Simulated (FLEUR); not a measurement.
# Energy of Cr along an even scaling of the cell

System: Cr (Im-3m, 1 atom in the cell).
Method: Kohn-Sham DFT of a periodic cell, PBE, all-electron, spin-polarised (FLEUR MaX-R8.1 (later development tree)).

The 5 runs differ only in the geometry, by an even scaling of the cell at fixed fractional positions. The structure derives from a Materials Project entry.

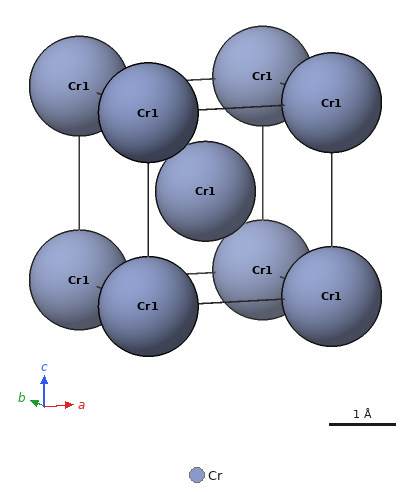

Figure 1. The structure of run 3 (spheres-only view of the cell 2 times as large as that of the calculation, set on its symmetry axes, seen slightly off an axis; atoms are numbered from 1 in the order of the input). An atom can appear more than once, as a periodic image.

**Input of run 3**
```
<?xml version="1.0" encoding="UTF-8" standalone="no"?>
<fleurInput fleurInputVersion="0.39">
   <comment>
      Cr                                                                                                  
   </comment>
   <calculationSetup>
      <cutoffs Kmax="4.45" Gmax="13.8" GmaxXC="13.8" numbands="0"/>
      <scfLoop itmax="60" minDistance="0.00001" maxIterBroyd="15" imix="Anderson" alpha="0.05" precondParam="0.0" spinf="2.0" sdNocoIR="T"/>
      <coreElectrons ctail="T" frcor="F" kcrel="0" coretail_lmax="0"/>
      <xcFunctional name="pbe" relativisticCorrections="F"/>
      <magnetism jspins="2"/>
      <soc l_soc="F" theta="0.0" phi="0.0" spav="F"/>
      <expertModes spex="0" secvar="F"/>
      <geometryOptimization l_f="F" forcealpha="1.0" forcemix="BFGS" epsdisp="0.00001" epsforce="0.00001"/>
      <ldaU l_linMix="F" mixParam="0.05" spinf="1.0"/>
   </calculationSetup>
   <cell>
      <bzIntegration valenceElectrons="14.0" mode="hist" fermiSmearingEnergy="0.00183747">
         <kPointListSelection listName="default-1"/>
         <!-- k-points included here -->
         <xi:include xmlns:xi="http://www.w3.org/2001/XInclude" href="kpts.xml"> </xi:include>
      </bzIntegration>
      <!-- symmetry operations included here -->
      <xi:include xmlns:xi="http://www.w3.org/2001/XInclude" href="sym.xml"> </xi:include>
      <bulkLattice scale="1.0000000000">
         <bravaisMatrix>
            <row-1>   -2.8052033364147673     2.8052033364147673     2.8052033364147673</row-1>
            <row-2>    2.8052033364147673    -2.8052033364147673     2.8052033364147673</row-2>
            <row-3>    2.8052033364147673     2.8052033364147673    -2.8052033364147673</row-3>
         </bravaisMatrix>
      </bulkLattice>
   </cell>
   <atomSpecies>
      <species name="Chromium (3.000" element="Cr" atomicNumber="24">
         <mtSphere radius="2.2" gridPoints="745" logIncrement="0.016"/>
         <atomicCutoffs lmax="9" lnonsphr="9"/>
         <electronConfig flipSpins="F">
            <coreConfig>(1s1/2) (2s1/2) (2p1/2) (2p3/2)</coreConfig>
            <valenceConfig>(3s1/2) (3p1/2) (3p3/2) (4s1/2) (3d3/2) (3d5/2)</valenceConfig>
            <stateOccupation state="(4s1/2)" spinUp="0.5" spinDown="0.5"/>
            <stateOccupation state="(3d3/2)" spinUp="1.0" spinDown="1.0"/>
            <stateOccupation state="(3d5/2)" spinUp="3.0" spinDown="0.0"/>
         </electronConfig>
         <energyParameters s="4" p="4" d="3" f="4"/>
         <lo type="SCLO" l="0" n="3" eDeriv="0"/>
         <lo type="SCLO" l="1" n="3" eDeriv="0"/>
         <lo type="SCLO" l="1" n="3" eDeriv="1"/>
         <lo type="SCLO" l="2" n="3" eDeriv="2"/>
         <lo type="SCLO" l="3" n="4" eDeriv="2"/>
      </species>
   </atomSpecies>
   <atomGroups>
      <atomGroup species="Chromium (3.000">
         <relPos label="                   1">.0000000000 .0000000000 .0000000000</relPos>
         <force calculate="T" relaxXYZ="TTT"/>
      </atomGroup>
   </atomGroups>
   <output dos="F" band="F" slice="F">
      <checks vchk="F" cdinf="F"/>
      <bandDOS minEnergy="-.5*Htr" maxEnergy="0.5*Htr" sigma="0.015" storeEVData="T"/>
      <vacuumDOS vacdos="F" integ="F" star="F" nstars="0" locx1="0.0" locy1="0.0" locx2="0.0" locy2="0.0" nstm="0" tworkf="0.0"/>
      <unfoldingBand unfoldBand="F" supercellX="1" supercellY="1" supercellZ="1"/>
      <plotting iplot="0" polar="F">
         <plot TwoD="T" vec1="  1.0  0.0  0.0" vec2="  0.0  1.0  0.0" vec3="  0.0  0.0  1.0" zero="  0.0  0.0  0.0" file="plot"/>
      </plotting>
      <chargeDensitySlicing numkpt="0" minEigenval="0.0" maxEigenval="0.0" nnne="0" pallst="F"/>
      <specialOutput eonly="F"/>
      <moessbauerParams electricFieldGradient="T" isomerShift="T" coreHyperfine="T" valenceHyperfine="T"/>
      <magneticCircularDichroism mcd="F" energyLo="-10.0" energyUp="0.0"/>
   </output>
  <!-- We include the file relax.xml here to enable relaxations (see documentation) -->
  <xi:include xmlns:xi="http://www.w3.org/2001/XInclude" href="relax.xml"> <xi:fallback/> </xi:include>
</fleurInput>
```

Command:
```bash
inpgen -f crystal.txt -profile fastHighL; fleur_MPI
```

Run 4 has the same physical settings and fractional positions; its lattice vectors (Å) are:
```
  -1.503984    1.503984    1.503984
   1.503984   -1.503984    1.503984
   1.503984    1.503984   -1.503984
```

**Results, with one run withheld**

| run | volume per atom (Å³) | free energy per atom, from the lowest run given (meV) |
| --- | --- | --- |
| 1 | 12.299 | 0.00 |
| 2 | 12.561 | 26.93 |
| 3 | 13.084 | 98.02 |
| 4 | 13.608 | ? |
| 5 | 13.870 | 238.40 |

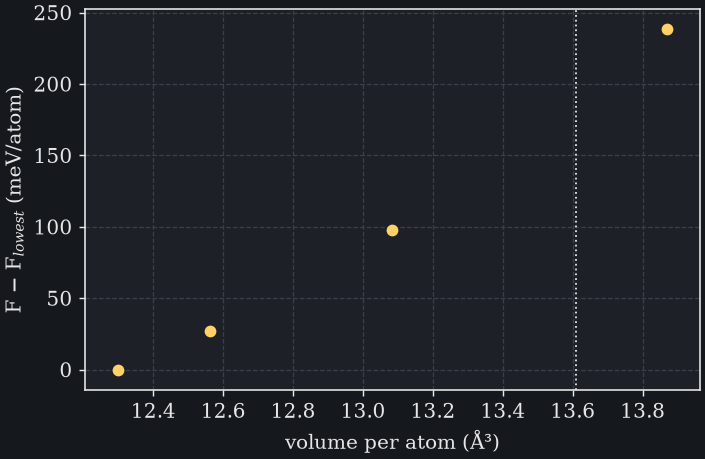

Figure 2. Free energy per atom of the runs given; the dotted line marks run 4.

Estimate the energy of run 4 from the others.

A quadratic polynomial in V^(−2/3) (the Birch–Murnaghan form), fitted to the 4 runs given, misses them by at most 0.10 meV per atom. With x = V^(−2/3) − 0.18152 Å⁻², it reads F = 75.008 − 15389 x + 5.2032e+05 x² (meV per atom). At run 4 it gives 187.73 meV per atom, and the run itself gives 187.80. The fit has no minimum inside this range.

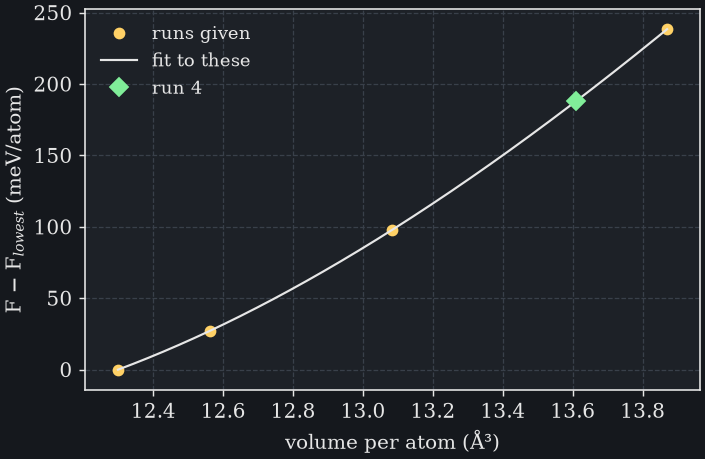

Figure 3. The fit and the withheld run.

**Output (run 4)**
```
Welcome to FLEUR        (www.flapw.de)
      MaX-Release 8.1          (www.max-centre.eu)

 ========== k-point set info ==========
 Selected k-point list: default-1
 k-point list type: mesh
 12 x 12 x 12
 Number of k points: 72

 ------------Calculation Setup---------------------------
 Number of MPI-tasks      :            1
 Number of PE/node        :            1
 Number of OMP-threads    :            1
 Most efficient MPI parallelization for:
           1           2           3           4           6           8           9          12          18          24          36          72
 Additional eigenvalue parallelization possible
 Number of basis functions:          183
 Approximate size of matrices (H+S) per k-point:         0.000 GB
 --------------------------------------------------------

 Iteration:     1   Distance:      44.48960360 me/bohr^3

 Iteration:     2   Distance:      41.40882841 me/bohr^3

 Iteration:     3   Distance:      17.41690083 me/bohr^3

 Iteration:     4   Distance:      34.17506746 me/bohr^3

 Iteration:     5   Distance:      26.04755256 me/bohr^3

 Iteration:     6   Distance:      31.90930503 me/bohr^3

 Iteration:     7   Distance:       8.16364143 me/bohr^3

 Iteration:     8   Distance:       8.74119807 me/bohr^3

 Iteration:     9   Distance:      15.80514531 me/bohr^3

 Iteration:    10   Distance:       1.11435113 me/bohr^3

 Iteration:    11   Distance:       0.98815028 me/bohr^3

 Iteration:    12   Distance:       0.98776663 me/bohr^3

 Iteration:    13   Distance:       0.74804342 me/bohr^3

 Iteration:    14   Distance:       0.53035673 me/bohr^3

 Iteration:    15   Distance:       0.54471366 me/bohr^3

 Iteration:    16   Distance:       0.52488819 me/bohr^3

 Iteration:    17   Distance:       0.17698678 me/bohr^3

 Iteration:    18   Distance:       0.02786462 me/bohr^3

 Iteration:    19   Distance:       0.02846355 me/bohr^3

 Iteration:    20   Distance:       0.00380118 me/bohr^3

 Iteration:    21   Distance:       0.00218964 me/bohr^3

 Iteration:    22   Distance:       0.00104896 me/bohr^3

 Iteration:    23   Distance:       0.00014329 me/bohr^3

 Iteration:    24   Distance:       0.00011262 me/bohr^3

 Iteration:    25   Distance:       0.00001892 me/bohr^3

 Iteration:    26   Distance:       0.00000564 me/bohr^3

 ********************************************************************
 Run finished successfully
 Stop message:
   all done
 ********************************************************************
```

Cost: 5 timed runs behind this (PBE equation of state) took 33 to 48 s of wall time each (median 39 s), on one thread of Arm Neoverse V2. The hosts were shared, so the times are rough.
